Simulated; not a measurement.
# Charge state 0 of N_C in C (Fd-3m), part 3 of 3

Aim: the structure, spin and electronic states of N_C in C (Fd-3m) with charge 0. The model is a cell of 216 host atoms with 1 C taken out and 1 N put in.

Plane-wave PAW DFT, PBEsol and HSE06; relaxation and single points of a defect supercell.

So far. Step 5 (Levels and charges at this geometry): Under HSE06 at the zone centre alone, the highest filled state is spin up, spread over 5 of 216 atoms, and the lowest empty one, 2.40 eV above it, is spin down, spread over 11 of 216 atoms.

## (5) Levels and charges at this geometry (continued)

Level of this step: plane-wave PAW DFT, HSE06; single point of a supercell.

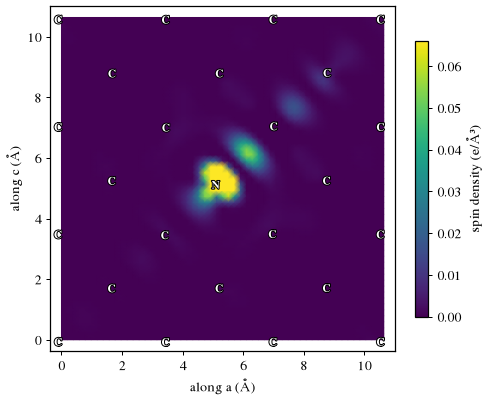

Spin density in the ac plane at fractional y = 0.417, through the centre, with atoms of C and N within 0.45 Å of it.

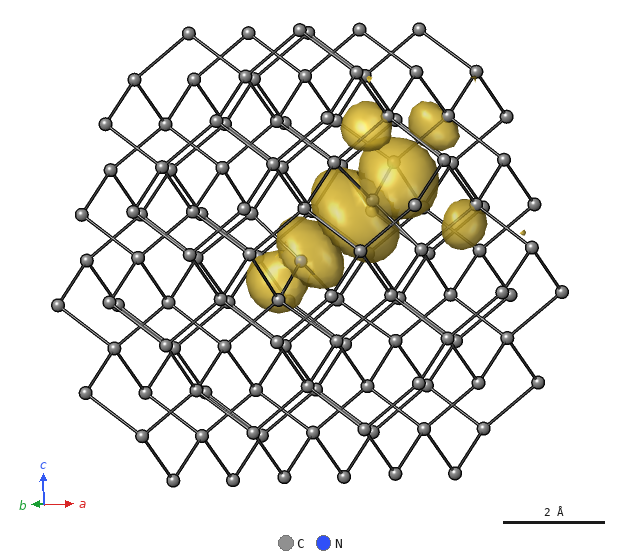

Surface of spin density = 0.017 e/Å³, which holds about 70 % of the integral of its size. Atoms within 5.5 Å of the centre are drawn.

## (6) Single point on the relaxed structure

The energy is taken again at one point at (¼, ¼, ¼), on the same structure.

The sampling is now one point at (¼, ¼, ¼).

The input, q0_M1.hybq/input.yaml:

```yaml
crystal:
  checkpoint: "../q0_M1.hrelax.run"
  host: checkpoint
basis:
  ecutwfc: 420
  xc_grid: 2
hamiltonian:
  xc: hse06
kpoints:
  mp_grid: { grid: [1, 1, 1], shift: [0.25, 0.25, 0.25] }
magnetization:
  spin_polarized: true
  initial_magnetization: 1
  spin_locking: { lock_magnetization: hard }
scf:
  occupations: { method: fixed }
  max_iter: 100
output:
  forces: true
  charged_corrections:
    epsilon: 5.87
    static_epsilon: 5.87
    defect_position: [0.416667, 0.416667, 0.416667]
  eigenvalues: true
checkpoint:
  read: "../q0_M1.hrelax.run"
  write: "../q0_M1.hybq.run"
  compress: false
  write_wavefunctions: false
  write_every: 100000
```

The run is started by

```bash
dft run input.yaml --threads 10 --pin off --max-ram 65945MiB --backend cuda --events-out ev --progress --plain --runs-dir out
```

Numbers of over 12 decimals in the logs are rounded to 6 here.

The log of the run:

```text
[...]
Warning: kpoints.mp_grid.shift: disabling space-group detection — at a shift other than 0 and half a step a hybrid functional's run that is held to the crystal's symmetry can end above its lowest state, and by default nothing tells of it, so the full k-mesh [...]
[...]
GPU FFT provider: cuFFT
GPU libraries: cuBLAS 13.8.2, cuFFT 12.4.0, cuSOLVER 12.3.4
Crystal: 216 atoms, lattice volume = 1203.251 Å³
Basis set: ecut = 420 eV, 23583 PW (Γ), exchange–correlation on 144×144×144 points (8 copies of the dense FFT grid, shifted against one another)
Bands: 649, of which v1, the nominal top of the filled ones, is band 433 counted from 1 (432 counted from 0)
Symmetry: 1 space group operations
k-points: 1
[...]
GPU buffer pool allocated for 373248 grid points (all kernels)
[...]
Frozen-core exchange: fock
[...]
Internal energy: -54319.812027 eV  (E = F + TS)
E sigma→0 (E₀):  -54319.812027 eV
Fermi energy:    15.358398 (↑ 15.358398, ↓ 12.734107) eV
[...]
--- Forces (eV/Å), atoms counted from 1 ---
  atom   1  C     -0.00740052    -0.00671377    -0.00739023
  atom   2  C     -0.00889877    -0.00704041    -0.00717778
  [... 13 atoms left out ...]
  atom  16  C      0.00519561     0.00340492    -0.00189376
  [... 22 atoms left out ...]
  atom  39  C      0.00729148     0.01593985     0.00896640
  [... 38 atoms left out ...]
  atom  78  C     -0.00191467     0.00349103     0.00533011
  [... 26 atoms left out ...]
  atom 105  C      0.01247918    -0.01442783     0.01230224
  atom 106  C      0.00980378    -0.01648418    -0.01024301
  atom 107  C      0.00185790    -0.05802842     0.00172936
  atom 108  C     -0.00996425    -0.01664028     0.00975706
  atom 109  N     -0.03671635     0.07384597    -0.03624178
  atom 110  C     -0.00394306     0.00818503     0.01068784
  [... 1 atom left out ...]
  atom 112  C      0.01060760     0.00810685    -0.00416082
  [... 104 atoms left out ...]
  max |Σ_I F_I| component: 7.51e-5 eV/Å
--- Band table (eV) ---
[...]
[key lines of the parts left out:]
Magnetization: 1.0000 μB (433.0000 up, 432.0000 down)
Free energy (F): -54319.812027 eV
```

It took 45 s on 1 × NVIDIA H100 80GB HBM3 with 10 threads of AMD EPYC 7R13 (Zen 3), shared host; peak memory 5.6 GiB; 3.2 min of CPU time.

Under HSE06 at one point at (¼, ¼, ¼) the largest force component on this structure is 0.07 eV/Å. Filled and empty levels lie 2.57 eV apart.

The largest moments in the atoms' spheres: C107 0.31, N109 0.14, C154 0.02, C92 0.02, C185 0.01, C88 -0.01 μB.

From the caveats of place-levels on the HSE06 run of this state at one point at (¼, ¼, ¼), each cut to its opening words:

- charge 0 (1 μB): flagged: stability check not made

## (7) Outcome

* charge: 0
* total moment: 1.00 μB, locked in the input
* energy gained in the first finished relaxation of this state as set up: 12.45 eV, from the randomly displaced start
* largest displacement from the ideal sites (HSE06): 0.26 Å, counted against the far atoms
* neighbours of N109 (HSE06): C 1.46, C 1.46, C 1.46, C 2.02, C 2.36, C 2.36, C 2.36 Å
* move of N109 off its site: 0.23 Å
* highest filled state at the first k-point (PBEsol, 2×2×2 shifted mesh): spin up, spread over 5 of 216 atoms
* lowest empty state at the first k-point (PBEsol, 2×2×2 shifted mesh): 0.93 eV above it, spin down, spread over 7 of 216 atoms
* largest moment in an atom's sphere (PBEsol, 2×2×2 shifted mesh): 0.27 μB on C107, 1.8 Å from the centre
* largest contact hyperfine coupling (PBEsol, 2×2×2 shifted mesh): 155 MHz (13C, C107)
* highest filled state at the first k-point (HSE06, zone centre alone): spin up, spread over 5 of 216 atoms
* lowest empty state at the first k-point (HSE06, zone centre alone): 2.40 eV above it, spin down, spread over 11 of 216 atoms
* largest moment in an atom's sphere (HSE06, zone centre alone): 0.31 μB on C107, 1.8 Å from the centre
* largest contact hyperfine coupling (HSE06, zone centre alone): 200 MHz (13C, C107)
* largest moment in an atom's sphere (HSE06, one point at (¼, ¼, ¼)): 0.31 μB on C107, 1.8 Å from the centre

At charge 0 the cell relaxes by 12.45 eV from its start (a figure that depends in part on that start) in its first finished relaxation; after the last one (HSE06) atoms stand up to 0.26 Å from the ideal sites; at the first k-point (PBEsol, 2×2×2 shifted mesh) the highest filled state is spread over 5 of 216 atoms and the lowest empty one lies 0.93 eV above it. place-levels (HSE06) holds charge 0 at 1 μB, and puts (+1/0) at 3.50 eV and (0/−1) at 4.61 eV above the valence top, with a gap of 5.32 eV. The energy fell by 12.452 eV from the randomly displaced start; against the sites as typed, C107 ends farthest off, by 0.24 Å, once the mean shift is taken out. Under HSE06, first to last step the energy falls by 0.004 eV; the largest move, 0.013 Å, is that of C107. What this leaves open (HSE06 results): no wide search over starts, one cell size, no temperature.

[Logs are printed without paths, hosts, clocks, repeated set-up lines and the standing remarks that a program may print on its own settings, such as how far it seeks lower states.]

[Hosts, paths, dates, database ids (printed as entryN), source tags and the programs' standing remarks are cut or masked in the printed files.]

[A defect's name tells the site on which it was built; relaxed atoms can leave that site.]

[For some hosts the program warned that the k-mesh of the response run may be too coarse for force constants and the static dielectric constant; such warnings are not shown here.]
